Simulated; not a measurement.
NaLiZnS$_{2}$: single-point calculation (part 1 of 2)

System: NaLiZnS$_{2}$ (P3m1, 5 atoms in the cell).
Method: DFT, LC-wPBE, plane waves, PAW, no spin polarisation.

The structure derives from a Materials Project entry. The geometry comes from this level: r2SCAN. Figures and captions count atoms from 1; the log counts them from 0 in places.

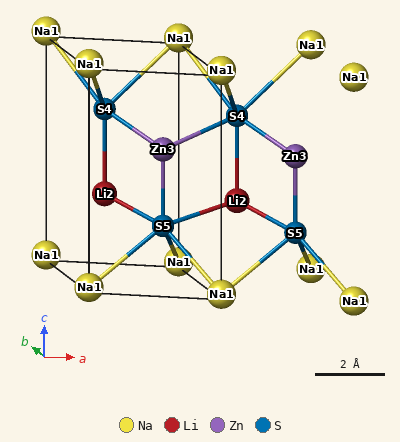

*The structure as given in the input (ball-and-stick view of the cell of the calculation, repeated 2 × 1 × 1, seen slightly off an axis; atoms are numbered from 1 in the order of the input). An atom can appear more than once, as a periodic image.*

### Input file
```yaml
crystal:
  lattice:
    - [3.9437801835, 0.0, 0.0]
    - [-1.9718900917, 3.4154138258, 0.0]
    - [0.0, 0.0, 6.7507350929]
  atoms:
    - { symbol: Na, position: [0.0, 0.0, 0.0245383714] }
    - { symbol: Li, position: [0.3333333333, 0.6666666667, 0.3560385543] }
    - { symbol: Zn, position: [0.6666666667, 0.3333333333, 0.6130171099] }
    - { symbol: S, position: [0.3333333333, 0.6666666667, 0.734993843] }
    - { symbol: S, position: [0.6666666667, 0.3333333333, 0.2714121214] }
kpoints:
  mp_grid: { grid: [6, 6, 2] }
hamiltonian:
  xc: lc_wpbe
scf:
  occupations: { method: fixed }
  n_extra_bands: 5
output:
  forces: true
  stress: true
  eigenvalues: true
  write_density: true
  write_potential: true
  elf: true
  volumetric_format: npy
```

Launch command:
```bash
dft run input.yaml --threads 4 --pin off --max-ram 5529MiB --backend cpu --events-out ev --progress --plain --runs-dir out
```

### Output
```
Warning: output.stress: scf.convergence.dr2_threshold = 1e-7 eV (the SCF's general default) is looser than the 5e-10 eV advised for a printed stress (1e-10 eV for each atom of the cell: 5). What an SCF threshold leaves in a stress goes as its square root, and in the free energy as the threshold itself, and one threshold admits the most on a small cell: of the crystals measured, under no hybrid functional and no lock of the moments, on runs that ended without the residual-converged pass, on stresses that held no estimate of that error, the worst erred by over 100 MPa in a component at 1e-7 eV an atom and by under 5 at 1e-10. Set scf.convergence.dr2_threshold to 5e-10 eV or tighter. The threshold is an SCF's pass mark: one that does not reach it within its budget of iterations ends unconverged, or closes short of it on a stop that the run arms, and scf.convergence.dr2_threshold's page says what that costs each kind of run
Warning: output.stress: scf.exx.energy_threshold = 1e-6 eV is looser than the 5e-8 eV advised for a stress under a hybrid functional (1e-8 eV for each atom of the cell: 5). Every SCF of the exchange loop can meet its threshold on dr2 while the loop round them stops early: no threshold on dr2 bounds what that leaves in the stress. Set scf.exx.energy_threshold to 5e-8 eV or tighter. The threshold is the loop's pass mark: a loop that does not reach it within its budget of cycles ends unconverged, and scf.exx.energy_threshold's page has the law
scf.n_extra_bands = 5 over 18 filled bands (N_el = 36.0): the run solves 23 bands
Engine: dft, x86_64-unknown-linux-gnu
Pseudopotentials: kind: paw
Pseudopotential: Na, paw, valence charge 9, recommended cutoff 420 eV (normal), Na.paw
Pseudopotential: Li, paw, valence charge 3, recommended cutoff 420 eV (normal), Li.paw
Pseudopotential: Zn, paw, valence charge 12, recommended cutoff 420 eV (normal), Zn.paw
Pseudopotential: S, paw, valence charge 6, recommended cutoff 420 eV (normal), S.paw
Functional definition: LC-wPBE
  parameter omega = 0.4/bohr
  exchange = pbe_x_sr(omega) + exact_x_lr(omega)
  correlation = pbe_c
davidson cushion auto → on  (no smearing: the cushion is to keep the highest requested band from converging to the state above it; pin scf.eigensolver.cushion to override)
Crystal: 5 atoms, lattice volume = 90.930 Å³
Basis set: ecut = 420 eV, 1787 PW (Γ), exchange–correlation on 54×54×96 points (8 copies of the dense FFT grid, shifted against one another)
Bands: 23, of which v1, the nominal top of the filled ones, is band 18 counted from 1 (17 counted from 0)
Symmetry: 6 space group operations
Space group: P3m1 (ITA 156), of the structure as read, at distance tolerance 4.5e-5 Å
k-points: 14 of 72 (time reversal used)
Non-local potential: Na, projectors of the file, l = 0: 3, l = 1: 2, l = 2: 1
Non-local potential: Li, projectors of the file, l = 0: 3, l = 1: 2, l = 2: 1
Non-local potential: Zn, projectors of the file, l = 0: 2, l = 1: 2, l = 2: 3, l = 3: 1
Non-local potential: S, projectors of the file, l = 0: 2, l = 1: 2, l = 2: 2
PAW form: soft (Blöchl's): semilocal exchange-correlation on the pseudo side does not see the compensation charge
PAW frozen core: Na, regenerated for the run's functional, and the local potential with it (the file was generated under x = pbe(κ = 0.804, μ = 0.2195149727645171), c = pbe(β = 0.06672455060314922))
PAW frozen core: Zn, regenerated for the run's functional, and the local potential with it (the file was generated under x = pbe(κ = 0.804, μ = 0.2195149727645171), c = pbe(β = 0.06672455060314922))
PAW frozen core: S, regenerated for the run's functional, and the local potential with it (the file was generated under x = pbe(κ = 0.804, μ = 0.2195149727645171), c = pbe(β = 0.06672455060314922))
PAW one-centre angular grid: Na, 110 points (default); XC on 96 Gauss nodes
PAW one-centre angular grid: Li, 110 points (default); XC on 96 Gauss nodes
PAW one-centre angular grid: Zn, 590 points (default); XC on 64 Gauss nodes
PAW one-centre angular grid: S, 110 points (default); XC on 64 Gauss nodes
Initial density: superposition of atomic densities (neutral atoms: chi_scale 0, normalization atom), corrected by the library's trained network
Initial wavefunctions: pseudopotential atomic-orbital guess
Functional: x = pbe(κ = 0.804, μ = 0.2195149727645171), c = pbe(β = 0.06672455060314922), warm-up for x = pbe(κ = 0.804, μ = 0.2195149727645171) + 1 (exact − pbe) at long range (ω = 0.7558904498503081 Å⁻¹), c = pbe(β = 0.06672455060314922)
SCF iter   1: F=—  HF=-6819.676535 eV  |F-HF|=—  |Δ(HF+E_count)|=         —  Δρ=2.28e-3  dr2=5.90e-3  ethr=1.77e-3  ⟨swp⟩=10.6  Hψ=1643  notcnv=0
preconditioner: auto → none  [insulator: Δε(μ)=1.963 eV  Ē_g=10.735 eV  n_scr=22 (ndim 8)  ℏωp=19.9 eV  f_vac=0.006]
SCF iter   2: F=—  HF=-6819.675219 eV  |F-HF|=—  |Δ(HF+E_count)|=   1.32e-3  Δρ=1.41e-3  dr2=1.89e-3  ethr=1.64e-5  ⟨swp⟩=5.0  Hψ=1134  notcnv=0
iter 3 solved again at ethr=1.45e-7 eV; its pass at ethr=5.25e-6 eV (dr2=5.21e-5 eV) is discarded
SCF iter   3: F=-6819.674635 eV  HF=-6819.674563 eV  |F-HF|=7.14e-5  |Δ(HF+E_count)|=   6.55e-4  Δρ=2.58e-4  dr2=5.09e-5  ethr=1.45e-7  ⟨swp⟩=3.2  Hψ=1698  notcnv=0
SCF 1 stopped early in 3 iterations: F = -6819.674635 eV  dr2 = 5.09e-5
  greatest PAW one-centre occupation: 1.000 electrons in one spin orbital (limit 2), on the Li atom at site 1 (counted from 0), in its partial waves of l = 0
Initial density: handed on by an earlier stage of this run
Initial wavefunctions: those handed on with the density
Functional: x = pbe(κ = 0.804, μ = 0.2195149727645171) + 1 (exact − pbe) at long range (ω = 0.7558904498503081 Å⁻¹), c = pbe(β = 0.06672455060314922)
Exchange kernel: α = 0.0000 at short range, 1.0000 at long range (ω = 0.7559 Å⁻¹), several ranges, Wigner–Seitz truncation, v(0) = 11678.3253 eV·Å³, q-mesh 6×6×2, nearest image of the exchange supercell L = 13.50 Å, pair-density grid 24×24×36, without the augmentation charges, whose exchange is taken in its separable form by FFT convolution over the k-point mesh (sized by the pseudopotential files, none under that of scf.exx.ecutfock_ratio: 2, 24×24×48 at the most), smooth part of the exact exchange by density-matrix convolution
Frozen-core exchange: fock
SCF iter   1: F=—  HF=-6825.502009 eV  |F-HF|=—  |Δ(HF+E_count)|=         —  Δρ=4.63e-3  dr2=1.39e-2  ethr=1.41e-6  ⟨swp⟩=8.0  Hψ=1911  notcnv=0
preconditioner: auto → none  [insulator: Δε(μ)=7.584 eV  Ē_g=18.298 eV  n_scr=22 (ndim 8)  ℏωp=19.9 eV  f_vac=0.006]
SCF iter   2: F=—  HF=-6825.497794 eV  |F-HF|=—  |Δ(HF+E_count)|=   4.21e-3  Δρ=1.87e-3  dr2=2.81e-2  ethr=1.41e-6  ⟨swp⟩=4.2  Hψ=1135  notcnv=0
SCF iter   3: F=—  HF=-6825.585509 eV  |F-HF|=—  |Δ(HF+E_count)|=   8.77e-2  Δρ=2.10e-3  dr2=6.31e-3  ethr=1.41e-6  ⟨swp⟩=5.0  Hψ=1380  notcnv=0
SCF iter   4: F=—  HF=-6825.593406 eV  |F-HF|=—  |Δ(HF+E_count)|=   7.90e-3  Δρ=8.58e-4  dr2=9.91e-4  ethr=1.41e-6  ⟨swp⟩=4.0  Hψ=1062  notcnv=0
SCF iter   5: F=—  HF=-6825.594126 eV  |F-HF|=—  |Δ(HF+E_count)|=   7.20e-4  Δρ=1.84e-4  dr2=7.86e-5  ethr=1.41e-6  ⟨swp⟩=3.9  Hψ=987  notcnv=0
SCF iter   6: F=-6825.594109 eV  HF=-6825.594117 eV  |F-HF|=7.88e-6  |Δ(HF+E_count)|=   8.82e-6  Δρ=1.05e-4  dr2=1.33e-5  ethr=1.56e-7  ⟨swp⟩=3.9  Hψ=807  notcnv=0  defer=1
SCF 2 stopped early in 6 iterations: F = -6825.594109 eV  dr2 = 1.33e-5
  Residual-converged pass: ⟨swp⟩=4.0  Hψ=1074  notcnv=0  max |occ|·‖R‖ = 6.4e-6 eV (tolerance 6.7e-6 eV)  dr2=1.34e-5  dr2_onsite=1.85e-6  max |Δocc| = 0.0e0
hybrid outer 1: dexx = +1.398e-1 eV, tail = 2.13e-4 eV
Exchange kernel: α = 0.0000 at short range, 1.0000 at long range (ω = 0.7559 Å⁻¹), several ranges, Wigner–Seitz truncation, v(0) = 11678.3253 eV·Å³, q-mesh 6×6×2, nearest image of the exchange supercell L = 13.50 Å, pair-density grid 24×24×36, without the augmentation charges, whose exchange is taken in its separable form by FFT convolution over the k-point mesh (sized by the pseudopotential files, none under that of scf.exx.ecutfock_ratio: 2, 24×24×48 at the most), smooth part of the exact exchange by density-matrix convolution
Frozen-core exchange: fock
SCF iter   1: F=—  HF=-6825.594874 eV  |F-HF|=—  |Δ(HF+E_count)|=         —  Δρ=5.87e-5  dr2=7.43e-6  ethr=2.95e-6  ⟨swp⟩=2.6  Hψ=726  notcnv=0
preconditioner: auto → none  [insulator: Δε(μ)=8.042 eV  Ē_g=18.401 eV  n_scr=22 (ndim 8)  ℏωp=19.9 eV  f_vac=0.008]
SCF iter   2: F=—  HF=-6825.594882 eV  |F-HF|=—  |Δ(HF+E_count)|=   8.27e-6  Δρ=4.18e-5  dr2=1.44e-6  ethr=1.61e-8  ⟨swp⟩=4.1  Hψ=1194  notcnv=0
SCF iter   3: F=—  HF=-6825.594883 eV  |F-HF|=—  |Δ(HF+E_count)|=   1.19e-6  Δρ=2.08e-5  dr2=4.55e-7  ethr=2.79e-9  ⟨swp⟩=3.4  Hψ=929  notcnv=0  defer=2
SCF iter   4: F=—  HF=-6825.594883 eV  |F-HF|=—  |Δ(HF+E_count)|=   2.69e-8  Δρ=8.15e-6  dr2=1.14e-7  ethr=1.09e-9  ⟨swp⟩=4.1  Hψ=939  notcnv=0
SCF iter   5: F=—  HF=-6825.594883 eV  |F-HF|=—  |Δ(HF+E_count)|=   3.20e-8  Δρ=2.94e-6  dr2=2.01e-8  ethr=2.60e-10  ⟨swp⟩=3.4  Hψ=875  notcnv=0  defer=2
SCF iter   6: F=—  HF=-6825.594883 eV  |F-HF|=—  |Δ(HF+E_count)|=   8.29e-9  Δρ=9.50e-7  dr2=2.44e-9  ethr=4.97e-11  ⟨swp⟩=4.2  Hψ=964  notcnv=0
SCF iter   7: F=-6825.594883 eV  HF=-6825.594883 eV  |F-HF|=1.66e-10  |Δ(HF+E_count)|=  4.67e-10  Δρ=2.57e-7  dr2=2.10e-10  ethr=5.51e-12  ⟨swp⟩=3.9  Hψ=885  notcnv=0  defer=3
SCF 3 converged in 7 iterations: F = -6825.594883 eV  dr2 = 2.10e-10
  Residual-converged pass: ⟨swp⟩=3.0  Hψ=806  notcnv=0  max |occ|·‖R‖ = 4.5e-7 eV (tolerance 5.6e-7 eV)  dr2=2.10e-10  dr2_onsite=3.63e-11  max |Δocc| = 0.0e0
hybrid outer 2: dexx = +1.179e-5 eV, tail = 3.16e-7 eV, Δε = 6.52e-3 eV (about 4.07e-4 eV left of the loop's levels), ΔF = 1.85e-2 eV/Å (tail 4.68e-3)
Exchange kernel: α = 0.0000 at short range, 1.0000 at long range (ω = 0.7559 Å⁻¹), several ranges, Wigner–Seitz truncation, v(0) = 11678.3253 eV·Å³, q-mesh 6×6×2, nearest image of the exchange supercell L = 13.50 Å, pair-density grid 24×24×36, without the augmentation charges, whose exchange is taken in its separable form by FFT convolution over the k-point mesh (sized by the pseudopotential files, none under that of scf.exx.ecutfock_ratio: 2, 24×24×48 at the most), smooth part of the exact exchange by density-matrix convolution
Frozen-core exchange: fock
SCF iter   1: F=—  HF=-6825.594885 eV  |F-HF|=—  |Δ(HF+E_count)|=         —  Δρ=1.88e-6  dr2=2.97e-9  ethr=4.40e-9  ⟨swp⟩=3.1  Hψ=739  notcnv=0
preconditioner: auto → none  [insulator: Δε(μ)=8.044 eV  Ē_g=18.401 eV  n_scr=22 (ndim 8)  ℏωp=19.9 eV  f_vac=0.008]
SCF iter   2: F=-6825.594885 eV  HF=-6825.594885 eV  |F-HF|=2.76e-10  |Δ(HF+E_count)|=   1.16e-8  Δρ=1.03e-6  dr2=7.54e-10  ethr=5.64e-12  ⟨swp⟩=4.3  Hψ=1229  notcnv=0
SCF 4 converged in 2 iterations: F = -6825.594885 eV  dr2 = 7.54e-10
  Residual-converged pass: ⟨swp⟩=2.4  Hψ=651  notcnv=0  max |occ|·‖R‖ = 5.5e-7 eV (tolerance 5.6e-7 eV)  dr2=7.55e-10  dr2_onsite=1.09e-10  max |Δocc| = 0.0e0
```

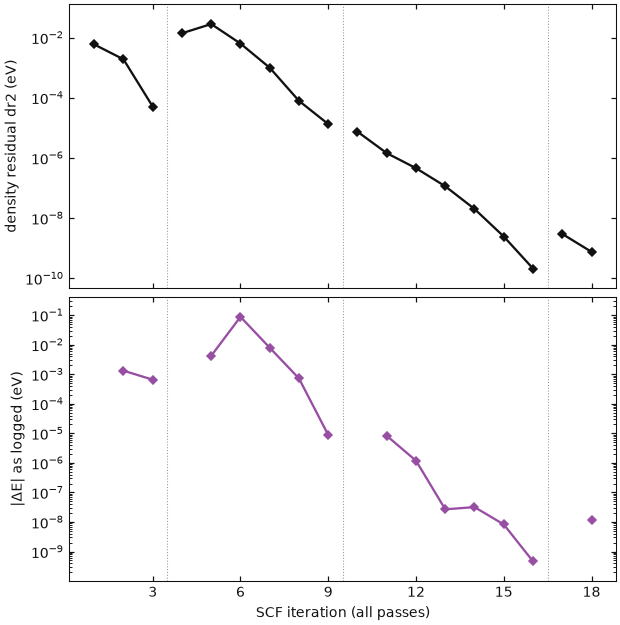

*Convergence of the self-consistent field: density residual dr2 and size of the energy change against the SCF iteration. The run starts with a semilocal functional; after that each stretch between dotted lines is one SCF of the hybrid functional between two exact rebuilds of the exchange operator by the outer loop. Early passes are stopped at a loose threshold.*

The passes take 3, 6, 7 and 2 iterations.

```
hybrid outer 3: dexx = +8.661e-9 eV, tail = 2.44e-9 eV, Δε = 1.25e-4 eV (about 1.91e-5 eV left of the loop's levels), ΔF = 1.92e-4 eV/Å (tail 3.67e-4)
hybrid SCF converged: 3 outer / 15 inner (+3 warm-up), last move |dexx| = 8.66e-9 eV, tail = 2.44e-9 eV
Stability not checked: this state was not tested for a lower state beside it, because the functional holds exact exchange (a hybrid, or Hartree-Fock), whose exchange loop this test does not read (fock_operator; see scf.lower_state_search)
Free energy (F): -6825.594885 eV
Frozen-core exchange: fock
Harris-Foulkes:  -6825.594885 eV  (|F-HF|=2.76e-10)
Internal energy: -6825.594885 eV  (E = F + TS)
E sigma→0 (E₀):  -6825.594885 eV
Fermi energy:    0.889596 eV
--- Per-component energies (eV) ---
  E_band       = -481.057449
  E_kinetic    = 491.473843
  E_local      = -3650.355575  (includes V_loc(G=0)·N_el)
  E_nonlocal   = 753.231813
  E_hartree    = 1433.336657
  E_xc         = -232.454941
  E_vxc        = -182.073414  (∫ρ·V_xc dr)
  E_exx        = -190.600662  (= α·E_x^exact, valence–valence)
  E_paw        = -3281.519341  (= ΣΔE_a)
  E_vpaw       = -378.805479  (= ΣTr[D̂ρ^β])
  E_aug_tail   = -0.000361  (compensation charges beyond the density's cutoff)
  E_ewald      = -2150.363593
  E_core_change = 1.657276  (= ΣΔE_core)
  E_smearing   = -0.000000  (= −TS)
  E_closure    = 0.000000  (closes the sum)
  Σ components = -6825.594885   (vs F -6825.594885, Δ=0.00e0)
```

Time and hardware: the LC-wPBE single point behind this (5 atoms in its input) took 19 s of wall time on 4 threads of Intel Xeon 6975P-C (Granite Rapids), with a peak memory of 2.1 GiB. The host was shared with other jobs. The program was a development build.
